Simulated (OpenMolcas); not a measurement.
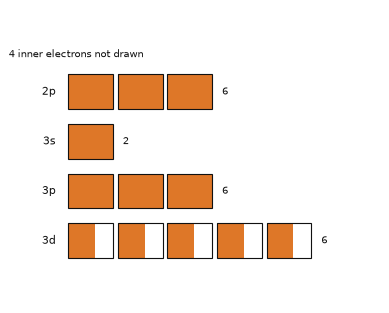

The outer shells of the leading configuration of the lowest level: a box for each of the 2l + 1 orbitals, shaded by the share of the shell that is filled, with the electron count at the right.

**Run report: Fe²⁺, multiconfigurational calculation (part 1 of 2)**

Fe²⁺, among 5 point charges of −2.6 e at 1.91 Å, square pyramid (C4v), axial distortion 1.16, whose field is part of the energies. Computed at this level: state-averaged CASSCF, active space 6 electrons in the shell 3d, basis ANO-RCC-VDZP, DKH2 scalar Hamiltonian, spin-orbit coupling by RASSI with atomic mean-field integrals (OpenMolcas).

## The program's output (extracts)
```
--- SEWARD ---
Basis set label: FE.ANO-RCC...5S4P2D1F.

      Electronic valence basis set:
      ------------------
      Associated Effective Charge  26.000000 au
      Associated Actual Charge     26.000000 au
      Nuclear Model: Point charge

      Shell  nPrim  nBasis  Cartesian Spherical Contaminant
         s      21       5        X
         p      15       4        X
         d      10       2                 X
         f       6       1                 X
                  Relativistic Douglas-Kroll-Hess integrals:
                    - DKH order of Hamiltonian: 2
                    - DKH order of Properties : 0
                  Atomic mean-field integrals
--- RASSCF ---
Wave function specifications:
      -----------------------------

      Number of closed shell electrons          18
      Number of electrons in active shells       6
      Max number of holes in RAS1 space          0
      Max nr of electrons in RAS3 space          0
      Number of inactive orbitals                9
      Number of active orbitals                  5
      Number of secondary orbitals              20
      Spin quantum number                      2.0
      State symmetry                             1
Orbital specifications:
      -----------------------

      Symmetry species                           1
                                                 a
      Frozen orbitals                            0
      Inactive orbitals                          9
      Active orbitals                            5
      RAS1 orbitals                              0
      RAS2 orbitals                              5
      RAS3 orbitals                              0
      Secondary orbitals                        20
      Deleted orbitals                           0
      Number of basis functions                 34
      Number of CSFs                             5
      Number of root(s) required                 5
      Iter CI   SX   CI       RASSCF       Energy    max ROT     max BLB   max BLB  Level Ln srch  Step   QN
          iter iter root      energy       change     param      element    value   shift minimum  type update
 Nr of preliminary CI iterations:   1
      Total energies have been shifted. Add                -1000.00 au
        1   1    7    0  -277.49534924    0.00E+00  -1.32E-01*  14  27 1  2.46E-01*  0.00   0.00    SX    NO
        2   1    8    0  -277.52019552   -2.48E-02*  8.15E-02    9  22 1  1.73E-01*  0.00   0.00    SX    NO
        3   1    7    0  -277.52158067   -1.39E-03*  6.82E-02    7  20 1 -1.48E-01*  0.00   0.00    SX    NO
        4   1    7    0  -277.52619035   -4.61E-03*  6.55E-02    9  22 1  1.38E-01*  0.00   0.00    SX    NO
        5   1    7    0  -277.52650288   -3.13E-04* -2.85E-02    8  21 1 -1.30E-01*  0.00   0.51    LS   YES
        6   1    6    0  -277.54281085   -1.63E-02*  4.48E-03    8  21 1 -1.27E-02*  0.00   1.14    QN   YES
        7   1    6    0  -277.54305194   -2.41E-04* -3.10E-04    9  22 1  1.32E-03*  0.00   0.94    QN   YES
        8   1    4    0  -277.54305321   -1.27E-06* -2.12E-05    9  22 1  6.80E-05   0.00   1.01    QN   YES
        9   1    3    0  -277.54305322   -3.48E-09   5.45E-06    9  22 1  9.22E-06   0.00   1.21    QN   YES
      Convergence after  9 iterations
       10   1    3    0  -277.54305322   -1.13E-10   5.45E-06    7  20 1 -3.72E-07   0.00   1.21    QN   YES
      Natural orbitals and occupation numbers for root  1
      sym 1:   1.000000   1.000000   1.000000   2.000000   1.000000
      Natural orbitals and occupation numbers for root  2
      sym 1:   1.000000   2.000000   1.000000   1.000000   1.000000
      Natural orbitals and occupation numbers for root  3
      sym 1:   2.000000   1.000000   1.000000   1.000000   1.000000
::    RASSCF root number  1 Total energy:  -1277.57223299
::    RASSCF root number  2 Total energy:  -1277.57223299
::    RASSCF root number  3 Total energy:  -1277.55956521
::    RASSCF root number  4 Total energy:  -1277.52641548
::    RASSCF root number  5 Total energy:  -1277.48481942
--- RASSCF ---
Wave function specifications:
      -----------------------------

      Number of closed shell electrons          18
      Number of electrons in active shells       6
      Max number of holes in RAS1 space          0
      Max nr of electrons in RAS3 space          0
      Number of inactive orbitals                9
      Number of active orbitals                  5
      Number of secondary orbitals              20
      Spin quantum number                      1.0
      State symmetry                             1
Orbital specifications:
      -----------------------

      Symmetry species                           1
                                                 a
      Frozen orbitals                            0
      Inactive orbitals                          9
      Active orbitals                            5
      RAS1 orbitals                              0
      RAS2 orbitals                              5
      RAS3 orbitals                              0
      Secondary orbitals                        20
      Deleted orbitals                           0
      Number of basis functions                 34
      Number of CSFs                            45
      Number of root(s) required                45
      Iter CI   SX   CI       RASSCF       Energy    max ROT     max BLB   max BLB  Level Ln srch  Step   QN
          iter iter root      energy       change     param      element    value   shift minimum  type update
 Nr of preliminary CI iterations:   1
      Total energies have been shifted. Add                -1000.00 au
        1   1    4    0  -277.38913867    0.00E+00  -1.22E-02   14  27 1 -2.11E-02*  0.00   0.00    SX    NO
        2   1    7    0  -277.38946302   -3.24E-04*  8.59E-03    7  22 1 -2.63E-02*  0.00   0.00    SX    NO
        3   1    7    0  -277.38948928   -2.63E-05* -8.81E-03    7  22 1  2.19E-02*  0.00   0.00    SX    NO
        4   1    7    0  -277.38949192   -2.64E-06* -8.66E-03    7  22 1 -2.24E-02*  0.00   0.00    SX    NO
        5   1    7    0  -277.38950915   -1.72E-05*  4.20E-03    7  22 1  2.20E-02*  0.00   0.50    LS   YES
        6   1    5    0  -277.38997392   -4.65E-04*  9.28E-05    7  22 1  5.14E-04*  0.00   1.02    QN   YES
        7   1    3    0  -277.38997416   -2.38E-07*  1.36E-06    7  22 1  4.49E-06   0.00   1.01    QN   YES
        8   1    2    0  -277.38997416   -2.32E-11  -1.38E-07    7  19 1  2.94E-07   0.00   1.04    QN   YES
      Convergence after  8 iterations
        9   1    2    0  -277.38997416    1.14E-12  -1.38E-07    7  19 1  4.59E-08   0.00   1.04    QN   YES
      Natural orbitals and occupation numbers for root  1
      sym 1:   1.080679   1.881930   1.000233   1.881930   0.155229
      Natural orbitals and occupation numbers for root  2
      sym 1:   1.924592   1.039098   0.996340   1.932144   0.107826
      Natural orbitals and occupation numbers for root  3
      sym 1:   1.924592   1.932144   0.996340   1.039098   0.107826
::    RASSCF root number  1 Total energy:  -1277.49563474
::    RASSCF root number  2 Total energy:  -1277.48847250
::    RASSCF root number  3 Total energy:  -1277.48847250
::    RASSCF root number  4 Total energy:  -1277.47343094
::    RASSCF root number  5 Total energy:  -1277.47303685
::    RASSCF root number  6 Total energy:  -1277.47103131
::    RASSCF root number  7 Total energy:  -1277.47103131
::    RASSCF root number  8 Total energy:  -1277.46885201
::    RASSCF root number  9 Total energy:  -1277.46254722
::    RASSCF root number 10 Total energy:  -1277.46254722
::    RASSCF root number 11 Total energy:  -1277.45231927
::    RASSCF root number 12 Total energy:  -1277.45231927
::    RASSCF root number 13 Total energy:  -1277.45178364
::    RASSCF root number 14 Total energy:  -1277.44657388
::    RASSCF root number 15 Total energy:  -1277.44657388
::    RASSCF root number 16 Total energy:  -1277.44201513
::    RASSCF root number 17 Total energy:  -1277.44158912
::    RASSCF root number 18 Total energy:  -1277.43011523
::    RASSCF root number 19 Total energy:  -1277.42699093
::    RASSCF root number 20 Total energy:  -1277.42699093
::    RASSCF root number 21 Total energy:  -1277.42479473
::    RASSCF root number 22 Total energy:  -1277.41092248
::    RASSCF root number 23 Total energy:  -1277.40899266
::    RASSCF root number 24 Total energy:  -1277.40899266
::    RASSCF root number 25 Total energy:  -1277.40596318
::    RASSCF root number 26 Total energy:  -1277.39949323
::    RASSCF root number 27 Total energy:  -1277.38849432
::    RASSCF root number 28 Total energy:  -1277.38849432
::    RASSCF root number 29 Total energy:  -1277.38778822
::    RASSCF root number 30 Total energy:  -1277.37985311
--- RASSCF ---
Wave function specifications:
      -----------------------------

      Number of closed shell electrons          18
      Number of electrons in active shells       6
      Max number of holes in RAS1 space          0
      Max nr of electrons in RAS3 space          0
      Number of inactive orbitals                9
      Number of active orbitals                  5
      Number of secondary orbitals              20
      Spin quantum number                      0.0
      State symmetry                             1
Orbital specifications:
      -----------------------

      Symmetry species                           1
                                                 a
      Frozen orbitals                            0
      Inactive orbitals                          9
      Active orbitals                            5
      RAS1 orbitals                              0
      RAS2 orbitals                              5
      RAS3 orbitals                              0
      Secondary orbitals                        20
      Deleted orbitals                           0
      Number of basis functions                 34
      Number of CSFs                            50
      Number of root(s) required                50
      Iter CI   SX   CI       RASSCF       Energy    max ROT     max BLB   max BLB  Level Ln srch  Step   QN
          iter iter root      energy       change     param      element    value   shift minimum  type update
 Nr of preliminary CI iterations:   1
      Total energies have been shifted. Add                -1000.00 au
        1   1    4    0  -277.31385017    0.00E+00  -5.51E-03   14  27 1 -7.86E-03*  0.00   0.00    SX    NO
        2   1    6    0  -277.31392956   -7.94E-05* -4.59E-03    7  22 1 -1.30E-02*  0.00   0.00    SX    NO
        3   1    6    0  -277.31393363   -4.06E-06* -4.72E-03    7  22 1  1.10E-02*  0.00   0.00    SX    NO
        4   1    6    0  -277.31393382   -1.91E-07* -4.67E-03    7  22 1 -1.13E-02*  0.00   0.00    SX    NO
        5   1    6    0  -277.31393580   -1.98E-06*  2.30E-03    7  22 1  1.11E-02*  0.00   0.50    LS   YES
        6   1    5    0  -277.31405622   -1.20E-04*  2.66E-05    8  20 1  1.20E-04*  0.00   1.01    QN   YES
        7   1    3    0  -277.31405624   -1.64E-08* -6.04E-07    7  19 1  2.07E-06   0.00   1.01    QN   YES
        8   1    2    0  -277.31405624   -5.00E-12   9.72E-08    7  22 1 -4.34E-07   0.00   2.50    QN   YES
      Convergence after  8 iterations
        9   1    2    0  -277.31405624    5.00E-12   9.72E-08    7  15 1 -3.19E-08   0.00   2.50    QN   YES
      Natural orbitals and occupation numbers for root  1
      sym 1:   0.077812   1.913498   0.253119   1.913498   1.842073
      Natural orbitals and occupation numbers for root  2
      sym 1:   0.167509   1.106988   1.850221   1.872867   1.002414
      Natural orbitals and occupation numbers for root  3
      sym 1:   0.167509   1.872867   1.002414   1.106988   1.850221
::    RASSCF root number  1 Total energy:  -1277.44707798
::    RASSCF root number  2 Total energy:  -1277.43732301
::    RASSCF root number  3 Total energy:  -1277.43732301
::    RASSCF root number  4 Total energy:  -1277.42661155
::    RASSCF root number  5 Total energy:  -1277.42450581
::    RASSCF root number  6 Total energy:  -1277.42402205
::    RASSCF root number  7 Total energy:  -1277.41921800
::    RASSCF root number  8 Total energy:  -1277.41505492
::    RASSCF root number  9 Total energy:  -1277.41505492
::    RASSCF root number 10 Total energy:  -1277.40991239
::    RASSCF root number 11 Total energy:  -1277.40936889
::    RASSCF root number 12 Total energy:  -1277.40936889
::    RASSCF root number 13 Total energy:  -1277.40468375
::    RASSCF root number 14 Total energy:  -1277.39205933
::    RASSCF root number 15 Total energy:  -1277.38852643
::    RASSCF root number 16 Total energy:  -1277.38640989
::    RASSCF root number 17 Total energy:  -1277.38640989
::    RASSCF root number 18 Total energy:  -1277.38375725
::    RASSCF root number 19 Total energy:  -1277.37591475
::    RASSCF root number 20 Total energy:  -1277.37409757
::    RASSCF root number 21 Total energy:  -1277.36869321
::    RASSCF root number 22 Total energy:  -1277.36869321
::    RASSCF root number 23 Total energy:  -1277.36285010
::    RASSCF root number 24 Total energy:  -1277.35400086
::    RASSCF root number 25 Total energy:  -1277.35211259
::    RASSCF root number 26 Total energy:  -1277.35211259
::    RASSCF root number 27 Total energy:  -1277.34956542
::    RASSCF root number 28 Total energy:  -1277.33327276
::    RASSCF root number 29 Total energy:  -1277.33327276
::    RASSCF root number 30 Total energy:  -1277.31516852
--- RASSI ---
SPIN-FREE ENERGIES:
  (Shifted by EMIN (a.u.) =      -1277.5722329887)

 SF State       Relative EMIN(au)   Rel lowest level(eV)    D:o, cm**(-1)      L_eff

     1             0.0000000000        0.0000000000              0.0000         2.0
     2             0.0000000000        0.0000000000              0.0000         2.0
     3             0.0126677819        0.3447079055           2780.2568         2.0
     4             0.0458175112        1.2467579939          10055.7814         2.0
     6             0.0765982441        2.0843444067          16811.3714         4.0
     7             0.0837604921        2.2792391038          18383.3031         4.0
     8             0.0837604921        2.2792391038          18383.3031         4.0
     5             0.0874135722        2.3786444772          19185.0615         2.0
     9             0.0988020457        2.6885406269          21684.5426         4.0
    10             0.0991961402        2.6992644864          21771.0363         4.1
    11             0.1012016834        2.7538380967          22211.2022         4.7
    12             0.1012016834        2.7538380967          22211.2022         4.7
    13             0.1033809764        2.8131396792          22689.5017         4.3
    14             0.1096857705        2.9847018655          24073.2440         4.5
    15             0.1096857705        2.9847018655          24073.2440         4.5
    16             0.1199137201        3.2630185537          26318.0195         3.1
    17             0.1199137201        3.2630185537          26318.0195         3.1
    18             0.1204493536        3.2775938848          26435.5775         4.8
    51             0.1251550038        3.4056411481          27468.3483         4.8
    20             0.1256591045        3.4193584291          27578.9856         3.4
    19             0.1256591045        3.4193584291          27578.9856         3.4
    21             0.1302178628        3.5434085596          28579.5174         3.5
    22             0.1306438727        3.5550008795          28673.0158         4.0
    52             0.1349099772        3.6710874977          29609.3175         5.2
    53             0.1349099772        3.6710874977          29609.3175         5.2
    23             0.1421177537        3.8672210879          31191.2416         2.8
    24             0.1452420574        3.9522377225          31876.9470         2.7
    25             0.1452420574        3.9522377225          31876.9470         2.7
    54             0.1456214388        3.9625612173          31960.2116         5.1
    26             0.1474382618        4.0119994881          32358.9581         3.8
    55             0.1477271762        4.0198612507          32422.3675         4.6
    56             0.1482109344        4.0330249815          32528.5402         5.6
    57             0.1530149906        4.1637500118          33582.9087         5.4
    58             0.1571780676        4.2770331064          34496.5984         5.5
    59             0.1571780676        4.2770331064          34496.5984         5.5
    27             0.1613105084        4.3894825507          35403.5644         4.0
    60             0.1623206010        4.4169685689          35625.2541         4.9
    61             0.1628640970        4.4317578500          35744.5377         5.2
    62             0.1628640970        4.4317578500          35744.5377         5.2
    28             0.1632403322        4.4419957307          35827.1117         4.1
Eigenvalues of complex Hamiltonian:
   -----------------------------------
  (Shifted by EMIN (a.u.) =      -1277.5722329887)

 SO State       Relative EMIN(au)   Rel lowest level(eV)    D:o, cm**(-1)     J-value
```

(Continued in part 2.) Outcome of the run: converged.

Run time: the OpenMolcas run behind this took 34 s on one thread of AMD EPYC 7R13 (Zen 3). The command was `OMP_NUM_THREADS=1 MOLCAS_MEM=1689 MOLCAS_PROJECT=a pymolcas a.inp > a.log`. The host was shared with other jobs.
